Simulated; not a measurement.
System: GdGa2, space group P6/mmm.

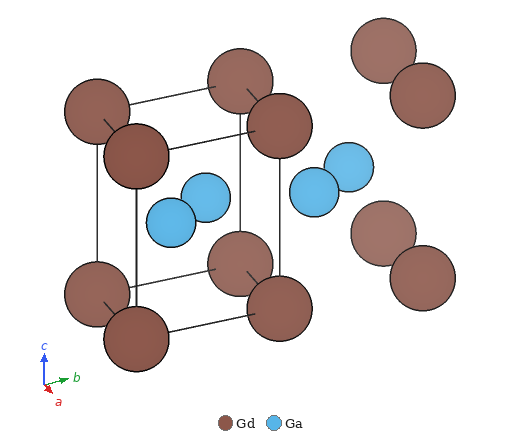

The structure (gadolinium brown, gallium blue). 1×2×1 cells are drawn. Some periodic images of atoms are drawn too.

```cif
data_structure
_symmetry_space_group_name_H-M 'P 1'
_symmetry_Int_Tables_number 1
_cell_length_a 4.2230
_cell_length_b 4.2230
_cell_length_c 4.1370
_cell_angle_alpha 90.000
_cell_angle_beta 90.000
_cell_angle_gamma 120.000
_cell_volume 63.89
loop_
_atom_site_label
_atom_site_type_symbol
_atom_site_fract_x
_atom_site_fract_y
_atom_site_fract_z
_atom_site_occupancy
Gd1 Gd 0.00000 0.00000 0.00000 1
Ga2 Ga 0.33333 0.66667 0.50000 1
Ga3 Ga 0.66667 0.33333 0.50000 1
```

Computed with an electronic-structure code: PBEsol with U = 6 eV on Gd f; plane-wave spin-polarised DFT, collinear, default PAW files, self-consistent single point. Settings: cutoff 420 eV, 10×10×10 k-mesh, Fermi-Dirac occupations, smearing width 0.1 eV, search for lower states off, initial order ferro +, supercell matrix ([1, 0, 0], [0, 1, 0], [0, 0, 1]), start orbitals atoms, starting moments 7 0 0 μB. The run is spin-polarised. Functional: PBEsol with U = 6 eV on Gd f. The cell is a database entry; whether it is the phase that this substance takes at low temperature was not checked, so the results belong to this structure alone. The program's own search for lower states was off in the run that this rests on. The 4f shell is half filled, so it carries no orbital moment to first order.

Q: Give the site moment at this level of theory.

By Hund's rule a half-filled 4f shell holds seven parallel spins, so Gd carries about 7 μB. The site moments add up to 7.10 μB, near the cell's 7.24 μB; the rest lies between the atoms. Symmetry leaves 2 kinds of site among the 3 atoms, and equivalent atoms carry values of equal size. Of the site moment by atom, the largest in size is 7.13 μB, on Gd1.

Site moment by atom:

```
atom  site moment (μB)
 Gd1              7.13
 Ga2             -0.01
 Ga3             -0.01
```

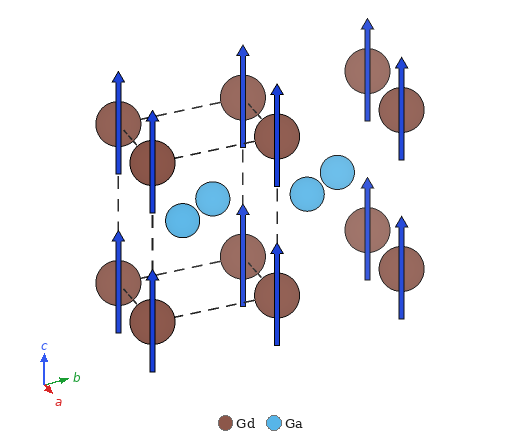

Site moment as arrows, the longest 7.13 μB. Up and down stand for the sign. Arrows give size and sign along the axis of quantisation, drawn up and down the page. 1×2×1 cells are drawn.

Cost of the run (SCF, PBEsol+U, spin-polarised, GdGa2, 3 atoms, k-mesh 10×10×10, cutoff 420 eV): 16 s of wall time on 2 threads of Arm Neoverse V1, shared host.

[Logs and program files are shortened in this print: banners, set-up blocks, solver, clock and traceback lines can be left out without a mark of their own.]

[Logs are printed without paths, hosts, clocks, repeated set-up lines and the standing remarks that a program may print on its own settings, such as how far it seeks lower states.]

[Hosts, paths, dates, database ids (printed as entryN), source tags and the programs' standing remarks are cut or masked in the printed files.]

[Where a cell is said to come from a database of computed structures, the database is the Materials Project.]
